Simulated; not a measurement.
# Moving the knobs of a GW run on BN (P6_3/mmc)

A base run on BN (P6_3/mmc), then changed inputs.

Method: G0W0 on PBE, plane waves, PAW.

The database entry behind the starting cell differs from later determinations by our own check (about 0.3 % short, minor phase), so it need not match the best structure at ambient conditions.

## (1) The starting structure

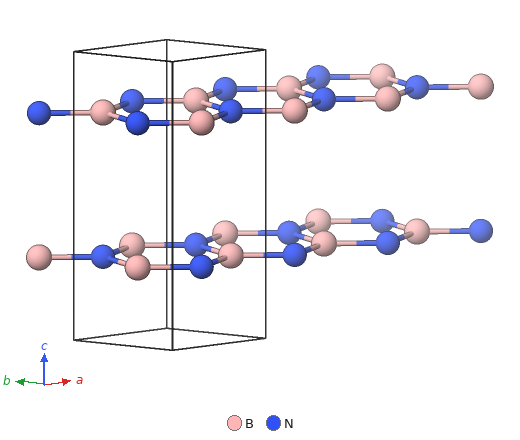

The starting structure, seen from a free direction (boron pink, nitrogen blue). 4×2×1 cells are drawn.

The cell and positions come from the Crystallography Open Database and are kept as given unless a step says otherwise. The default PAW set here is soft_2. Its files were made with PBE.

## (2) The base run: 6×6×2 mesh, 107 empty bands, screening to 120 eV

G0W0 replaces the xc potential by the self-energy, built once from these orbitals. Only a window of levels is corrected, while the sums run over the empty bands that the input names.

Input file input.yaml:

```yaml
crystal:
  lattice:
    - [2.49824, 0.0, 0.0]
    - [-1.24912, 2.1635393048, 0.0]
    - [0.0, 0.0, 6.6357]
  atoms:
    - { symbol: B, position: [0.3333333333, 0.6666666667, 0.25] }
    - { symbol: B, position: [0.6666666667, 0.3333333333, 0.75] }
    - { symbol: "N", position: [0.3333333333, 0.6666666667, 0.75] }
    - { symbol: "N", position: [0.6666666667, 0.3333333333, 0.25] }
kpoints:
  mp_grid: { grid: [6, 6, 2] }
hamiltonian:
  xc: pbe
scf:
  occupations: { method: fixed }
gw:
  n_empty_bands: 107
  ecut_chi: 120
  qp_bands: [v2, c2]
  qp_kpoints: band_edges
  screening: { model: contour_deformation }
```

Started as:

```bash
$ dft run input.yaml --threads 2 --pin off --max-ram 92160MiB --backend cuda --events-out ev --progress --plain --runs-dir out --devices 1 --max-vram 13GiB  # rebuilt from the run's record
```

Numbers of over 12 decimals in the logs are rounded to 6 here.

Output:

```text
GPUs: using 1 of 1 available (devices: 1).
Engine: dft, x86_64-unknown-linux-gnu
Pseudopotentials: kind: paw
Pseudopotential: B, paw, valence charge 3, recommended cutoff 420 eV (normal), B.paw
Pseudopotential: N, paw, valence charge 5, recommended cutoff 420 eV (normal), N.paw
Functional definition: PBE
  parameter kappa = 0.804
  parameter beta = 0.066725
  exchange = pbe_x(kappa = kappa, mu = beta*pi^2/3)
  correlation = pbe_c(beta = beta)
device memory: the entry about to start is reckoned to put 0.5 GiB on a device that reports 51.9 GiB free (of which the cap on the GPU budget leaves the run 13.0 GiB)
GPU FFT provider: cuFFT
GPU libraries: cuBLAS 13.8.2, cuFFT 12.4.0, cuSOLVER 12.3.4
Crystal: 4 atoms, lattice volume = 35.866 Å³
Basis set: ecut = 420 eV, 689 PW (Γ)
Bands: 12, of which v1, the nominal top of the filled ones, is band 8 counted from 1 (7 counted from 0)
Symmetry: 24 space group operations
Space group: P63/mmc (ITA 194), of the structure as read, at distance tolerance 3.3e-5 Å
k-points: 14 of 72
Non-local potential: B, projectors of the file, l = 0: 2, l = 1: 2, l = 2: 1
Non-local potential: N, projectors of the file, l = 0: 2, l = 1: 2, l = 2: 1
PAW form: soft (Blöchl's): semilocal exchange-correlation on the pseudo side does not see the compensation charge
PAW one-centre angular grid: B, 110 points (default); XC on 64 Gauss nodes
PAW one-centre angular grid: N, 110 points (default); XC on 64 Gauss nodes
Initial density: superposition of atomic densities (neutral atoms: chi_scale 0, normalization atom), corrected by the library's trained network
Initial wavefunctions: pseudopotential atomic-orbital guess
GPU buffer pool allocated for 14580 grid points (all kernels)
GPU transforms: local potential and band sums: pruned to the plane-wave sphere, on 18×18×45
Functional: x = pbe(κ = 0.804, μ = 0.219515), c = pbe(β = 0.066725)
SCF iter   1: F=—  HF=-1084.799152 eV  |F-HF|=—  |Δ(HF+E_count)|=         —  Δρ=1.47e-3  dr2=2.00e-4  ethr=1.77e-3  ⟨swp⟩=5.1  Hψ=875  notcnv=0  defer=25
preconditioner: auto → none  [insulator: Δε(μ)=4.289 eV  Ē_g=15.907 eV  n_scr=4 (ndim 8)  ℏωp=24.8 eV  f_vac=0.022  ε∞_Penn≈3.4]
SCF iter   2: F=—  HF=-1084.800203 eV  |F-HF|=—  |Δ(HF+E_count)|=   1.05e-3  Δρ=7.43e-4  dr2=4.11e-5  ethr=1.25e-6  ⟨swp⟩=2.2  Hψ=408  notcnv=0  defer=28
SCF iter   3: F=—  HF=-1084.800509 eV  |F-HF|=—  |Δ(HF+E_count)|=   3.07e-4  Δρ=3.34e-4  dr2=8.59e-6  ethr=2.57e-7  ⟨swp⟩=2.0  Hψ=298  notcnv=0  defer=24
iter 4 did not close the SCF: its close was put off for the readings that it lacked (scf_convergence_deferred on its scf_iter line)
SCF iter   4: F=-1084.800582 eV  HF=-1084.800582 eV  |F-HF|=2.61e-7  |Δ(HF+E_count)|=   7.22e-5  Δρ=2.15e-5  dr2=6.02e-8  ethr=5.37e-8  ⟨swp⟩=2.0  Hψ=294  notcnv=0  defer=28
[...]
E_nonlocal   = 115.811320
  E_hartree    = 223.941252
  E_xc         = -184.630596
  E_vxc        = -229.079290  (∫ρ·V_xc dr)
  E_paw        = -413.732818  (= ΣΔE_a)
  E_vpaw       = -45.792689  (= ΣTr[D̂ρ^β])
  E_aug_tail   = 0.000198  (compensation charges beyond the density's cutoff)
  E_ewald      = -499.931209
  E_smearing   = -0.000000  (= −TS)
  E_closure    = -0.000000  (closes the sum)
  Σ components = -1084.800582   (vs F -1084.800582, Δ=0.00e0)
--- Band table (eV; the first three rows and the last of 14) ---
  k-point 0: bands = [... 4 lower, 3.4732, 3.4732, 3.5104, 3.5104, 10.0616, 15.1429, 16.4280, 16.4280]
  k-point 1: bands = [... 4 lower, 3.4913, 3.4913, 3.4913, 3.4913, 12.4367, 12.4367, 16.4887, 16.4887]
  k-point 2: bands = [... 4 lower, 1.4918, 1.5314, 2.5720, 2.6205, 10.9623, 14.6551, 15.8675, 15.9998]
  k-point 13: bands = [... 4 lower, -2.3632, -2.3632, 4.7933, 4.7933, 9.4570, 9.4570, 16.8382, 16.8382]
--- G₀W₀: contour deformation, 6 samples at zero and on the imaginary axis and 1 off it, 72 q-points, 107 empty bands' worth ---
  eigenvalues of the whole cell's RPA ε∞ on this k-mesh (on a slab, of 1 + 4πα/V) = 2.5347, 4.5429, 4.5429; static W/v taken at q = 0 is 0.262115
  bands read: the sum over 115 bands ends inside a degenerate multiplet in 7 slots, whose members it reads at an even weight; the widest, k=1: bands 115 to 118 (counted from 1) at 1/4 each
  gw.qp_kpoints: band_edges: 9 of 14 stored k-points solved, in 1 pass; an edge of the gap read off the rows below is read off those points alone
    valence top: of the k-points left out ik 11 came nearest to being solved in a further pass, in band 7 (counted from 1, as in the quasiparticle table): it holds the edge there only if its correction is more favourable than any solved in that band by at least 1.086 eV; those differ by 0.265 eV
    conduction bottom: of the k-points left out ik 11 came nearest to being solved in a further pass, in band 9 (counted from 1, as in the quasiparticle table): it holds the edge there only if its correction is more favourable than any solved in that band by at least 0.753 eV; those differ by 0.608 eV
    ik  band        ε_KS         Σx   Σc(E_QP)       V_xc       Z   E_QP_lin       E_QP  E_QP is
     0     7      3.5104   -23.7138     3.4838   -19.2431  0.7948     2.5129     2.5236  root
     0     8      3.5104   -23.7138     3.4838   -19.2431  0.7948     2.5129     2.5236  root
     0     9     10.0616    -4.9388    -3.9535    -9.1706  0.8382    10.3405    10.3398  root
     0    10     15.1429    -7.8242    -5.5029   -14.3927  0.7584    16.2386    16.2085  root
     1     7      3.4913   -23.6992     3.4884   -19.2205  0.7947     2.4903     2.5010  root
     1     8      3.4913   -23.6992     3.4884   -19.2205  0.7947     2.4903     2.5010  root
     1     9     12.4367    -6.3583    -4.4210   -11.4058  0.8140    13.0679    13.0632  root
     1    10     12.4367    -6.3583    -4.4210   -11.4058  0.8140    13.0679    13.0632  root
[...]
13     7      4.7933   -20.6779     2.6720   -17.2107  0.7844     3.9913     3.9982  root
    13     8      4.7933   -20.6779     2.6720   -17.2107  0.7844     3.9913     3.9982  root
    13     9      9.4570    -6.1445    -4.5903   -11.5681  0.8100    10.2976    10.2903  root
    13    10      9.4570    -6.1445    -4.5903   -11.5681  0.8100    10.2976    10.2903  root
[key lines of the parts left out:]
SCF converged after 6 iterations
Free energy (F): -1084.800582 eV
Fermi energy:    4.793338 eV
```

Run time: 6.7 s. Hardware: 1 × NVIDIA H100 80GB HBM3 (shared by 6 runs) with 2 threads of AMD EPYC 7R13 (Zen 3), shared host; peak memory 1 GiB; 9.6 s of CPU time.

In the SCF lines HF is the Harris–Foulkes energy and dr2 the Hartree energy of the density residual, in eV; the loop may stop once dr2 is under the threshold and the program's other checks hold. Hψ counts applications of the Hamiltonian.

This step gave:

```yaml
bands_summed: 115
rpa_eps_infinity_on_this_mesh_eigenvalues: 2.535, 4.543, 4.543
plane_waves_in_the_screening_matrix: 107
q_points_in_the_mesh: 72
g0w0_gap_on_the_mesh: 5.786 eV
k_of_the_valence_top: 0.3333, 0.3333, -0.5
k_of_the_conduction_bottom: 0, -0.5, 0
starting_gap_on_the_mesh: 4.295 eV
z_at_the_valence_top: 0.7844
z_at_the_conduction_bottom: 0.8198
least_direct_g0w0_gap_on_the_computed_points: 6.269 eV
```

The gap on the mesh goes from 4.29 eV to 5.79 eV, a correction of +1.49 eV. Between the two edge states, bare exchange in place of the xc potential would open the gap by 8.50 eV, and correlation takes back 7.00 eV.

## (3) Variant: larger pair-density box

Changes to input.yaml since step 2:

```diff
@@ -17,4 +17,4 @@
 gw:
-  n_empty_bands: 107
-  ecut_chi: 120
+  n_empty_bands: 81
+  ecut_chi: 100
   qp_bands: [v2, c2]
@@ -22 +22,2 @@
   screening: { model: contour_deformation }
+  ecutfock_ratio: 2
```

Output:

```text
GPUs: using 1 of 1 available (devices: 1).
[...]
GPU FFT provider: cuFFT
GPU libraries: cuBLAS 13.8.2, cuFFT 12.4.0, cuSOLVER 12.3.4
Crystal: 4 atoms, lattice volume = 35.866 Å³
Basis set: ecut = 420 eV, 689 PW (Γ)
Bands: 12, of which v1, the nominal top of the filled ones, is band 8 counted from 1 (7 counted from 0)
[... 1 set-up line as in the run before ...]
[...]
k-points: 14 of 72
[...]
GPU buffer pool allocated for 14580 grid points (all kernels)
[...]
SCF iter   1: F=—  HF=-1084.799152 eV  |F-HF|=—  |Δ(HF+E_count)|=         —  Δρ=1.47e-3  dr2=2.00e-4  ethr=1.77e-3  ⟨swp⟩=5.1  Hψ=875  notcnv=0  defer=25
[...]
SCF iter   6: F=-1084.800582 eV  HF=-1084.800582 eV  |F-HF|=1.88e-10  |Δ(HF+E_count)|=   8.31e-9  Δρ=5.67e-7  dr2=6.06e-11  ethr=2.84e-11  ⟨swp⟩=4.2  Hψ=789  notcnv=0
SCF 1 converged in 6 iterations: F = -1084.800582 eV  dr2 = 6.06e-11
[...]
NSCF: frozen V_eff on 14 k-points
[...]
G₀W₀ screening: q 1/14
[... further progress lines ...]
SCF converged after 6 iterations
Free energy (F): -1084.800582 eV
[...]
Internal energy: -1084.800582 eV  (E = F + TS)
E sigma→0 (E₀):  -1084.800582 eV
Fermi energy:    4.793338 eV
[...]
--- Band table (eV; the first three rows and the last of 14) ---
  k-point 0: bands = [... 4 lower, 3.4732, 3.4732, 3.5104, 3.5104, 10.0616, 15.1429, 16.4280, 16.4280]
  k-point 1: bands = [... 4 lower, 3.4913, 3.4913, 3.4913, 3.4913, 12.4367, 12.4367, 16.4887, 16.4887]
  k-point 2: bands = [... 4 lower, 1.4918, 1.5314, 2.5720, 2.6205, 10.9623, 14.6551, 15.8675, 15.9998]
  k-point 13: bands = [... 4 lower, -2.3632, -2.3632, 4.7933, 4.7933, 9.4570, 9.4570, 16.8382, 16.8382]
[...]
0     7      3.5104   -23.7138     3.6340   -19.2431  0.7957     2.6662     2.6737  root
     0     8      3.5104   -23.7138     3.6340   -19.2431  0.7957     2.6662     2.6737  root
     0     9     10.0616    -4.9388    -3.9244    -9.1706  0.8387    10.3698    10.3690  root
     0    10     15.1429    -7.8242    -5.3905   -14.3927  0.7602    16.3570    16.3208  root
     1     7      3.4913   -23.6992     3.6384   -19.2205  0.7956     2.6433     2.6510  root
     1     8      3.4913   -23.6992     3.6384   -19.2205  0.7956     2.6433     2.6510  root
     1     9     12.4367    -6.3583    -4.3616   -11.4058  0.8150    13.1282    13.1225  root
     1    10     12.4367    -6.3583    -4.3616   -11.4058  0.8150    13.1282    13.1225  root
[...]
13     7      4.7933   -20.6779     2.7824   -17.2107  0.7864     4.1036     4.1086  root
    13     8      4.7933   -20.6779     2.7824   -17.2107  0.7864     4.1036     4.1086  root
    13     9      9.4570    -6.1445    -4.5250   -11.5681  0.8108    10.3641    10.3556  root
    13    10      9.4570    -6.1445    -4.5250   -11.5681  0.8108    10.3641    10.3556  root
```

The job ended after 6 s (1 × NVIDIA H100 80GB HBM3 (shared by 6 runs) with 2 threads; peak memory 1 GiB).

The G0W0 gap on the mesh is 5.734 eV.

Against the base:

```csv
setting,base,variant
empty bands,107,81
screening cutoff (eV),120,100
ecutfock ratio,-,2
```

```csv
quantity,variant,base
starting gap on the mesh,4.295,4.295
G0W0 gap on the mesh,5.734,5.786
least direct G0W0 gap on the computed points,6.223,6.269
Z at the valence top,0.786,0.784
Z at the conduction bottom,0.820,0.820
```

## (4) Variant: low screening cutoff

Changes to input.yaml since step 3:

```diff
@@ -17,4 +17,4 @@
 gw:
-  n_empty_bands: 81
-  ecut_chi: 100
+  n_empty_bands: 107
+  ecut_chi: 55
   qp_bands: [v2, c2]
@@ -22,2 +22 @@
   screening: { model: contour_deformation }
-  ecutfock_ratio: 2
```

Output:

```text
GPUs: using 1 of 1 available (devices: 1).
[...]
GPU FFT provider: cuFFT
GPU libraries: cuBLAS 13.8.2, cuFFT 12.4.0, cuSOLVER 12.3.4
Crystal: 4 atoms, lattice volume = 35.866 Å³
Basis set: ecut = 420 eV, 689 PW (Γ)
Bands: 12, of which v1, the nominal top of the filled ones, is band 8 counted from 1 (7 counted from 0)
[... 1 set-up line as in the run before ...]
[...]
k-points: 14 of 72
[...]
GPU buffer pool allocated for 14580 grid points (all kernels)
[...]
SCF iter   1: F=—  HF=-1084.799152 eV  |F-HF|=—  |Δ(HF+E_count)|=         —  Δρ=1.47e-3  dr2=2.00e-4  ethr=1.77e-3  ⟨swp⟩=5.1  Hψ=875  notcnv=0  defer=25
[...]
SCF iter   6: F=-1084.800582 eV  HF=-1084.800582 eV  |F-HF|=1.88e-10  |Δ(HF+E_count)|=   8.31e-9  Δρ=5.67e-7  dr2=6.06e-11  ethr=2.84e-11  ⟨swp⟩=4.2  Hψ=789  notcnv=0
SCF 1 converged in 6 iterations: F = -1084.800582 eV  dr2 = 6.06e-11
[...]
G₀W₀ screening: q 1/14
[... further progress lines ...]
SCF converged after 6 iterations
Free energy (F): -1084.800582 eV
[...]
Internal energy: -1084.800582 eV  (E = F + TS)
E sigma→0 (E₀):  -1084.800582 eV
Fermi energy:    4.793338 eV
[...]
--- Band table (eV; the first three rows and the last of 14) ---
  k-point 0: bands = [... 4 lower, 3.4732, 3.4732, 3.5104, 3.5104, 10.0616, 15.1429, 16.4280, 16.4280]
  k-point 1: bands = [... 4 lower, 3.4913, 3.4913, 3.4913, 3.4913, 12.4367, 12.4367, 16.4887, 16.4887]
  k-point 2: bands = [... 4 lower, 1.4918, 1.5314, 2.5720, 2.6205, 10.9623, 14.6551, 15.8675, 15.9998]
  k-point 13: bands = [... 4 lower, -2.3632, -2.3632, 4.7933, 4.7933, 9.4570, 9.4570, 16.8382, 16.8382]
[...]
0     7      3.5104   -23.7138     3.8439   -19.2431  0.7995     2.8794     2.8836  root
     0     8      3.5104   -23.7138     3.8439   -19.2431  0.7995     2.8794     2.8836  root
     0     9     10.0616    -4.9388    -4.0474    -9.1706  0.8390    10.2462    10.2459  root
     0    10     15.1429    -7.8242    -5.3015   -14.3927  0.7654    16.4527    16.4098  root
     1     7      3.4913   -23.6992     3.8477   -19.2205  0.7994     2.8560     2.8603  root
     1     8      3.4913   -23.6992     3.8477   -19.2205  0.7994     2.8560     2.8603  root
     1     9     12.4367    -6.3583    -4.4172   -11.4058  0.8171    13.0718    13.0670  root
     1    10     12.4367    -6.3583    -4.4172   -11.4058  0.8171    13.0718    13.0670  root
[...]
13     7      4.7933   -20.6779     2.9188   -17.2107  0.7940     4.2418     4.2449  root
    13     8      4.7933   -20.6779     2.9188   -17.2107  0.7940     4.2418     4.2449  root
    13     9      9.4570    -6.1445    -4.4413   -11.5681  0.8148    10.4495    10.4393  root
    13    10      9.4570    -6.1445    -4.4413   -11.5681  0.8148    10.4495    10.4393  root
```

Wall time 5.9 s (1 × NVIDIA H100 80GB HBM3 (shared by 6 runs) with 2 threads); peak memory 1 GiB.

Against the base:

```csv
setting,base,variant
screening cutoff (eV),120,55
```

```csv
quantity,variant,base
starting gap on the mesh,4.295,4.295
G0W0 gap on the mesh,5.648,5.786
least direct G0W0 gap on the computed points,6.147,6.269
Z at the valence top,0.794,0.784
Z at the conduction bottom,0.824,0.820
```

## (5) Outcome

```json
{"base": "5.79 eV, 6.7 s", "larger pair-density box": "5.73 eV, 6 s", "low screening cutoff": "5.65 eV, 5.9 s"}
```

Larger pair-density box: the gap moves by −0.05 eV. The variant differs from the base in empty bands, screening cutoff and ecutfock ratio together, so the change can't be laid to one of them. Low screening cutoff: the gap moves by −0.14 eV; such settings are too crude to quote. All runs here use a coarse mesh and modest cutoffs; they test settings and are not final values. The 6×6×2 mesh is coarse for this cell (its supercell is 13 Å along the shortest edge). The RPA ε∞ on it, from the PBE start, is 2.53 and 4.54; such meshes misread the long-range screening, most where the gap is narrow.

[Paths, hosts, dates, memory and timing lines, banners, echoed tables and standing remarks are left out of the program output.]

[Logs are printed without paths, hosts, clocks, repeated set-up lines and the standing remarks that a program may print on its own settings, such as how far it seeks lower states.]

[Runs of the session that timed out or met a known fault of the program may be left out.]

[Cells called generated may have been cut or substituted from an entry of the Crystallography Open Database or the Materials Project.]

[Hosts, paths, dates, database ids (printed as entryN), source tags and the programs' standing remarks are cut or masked in the printed files.]
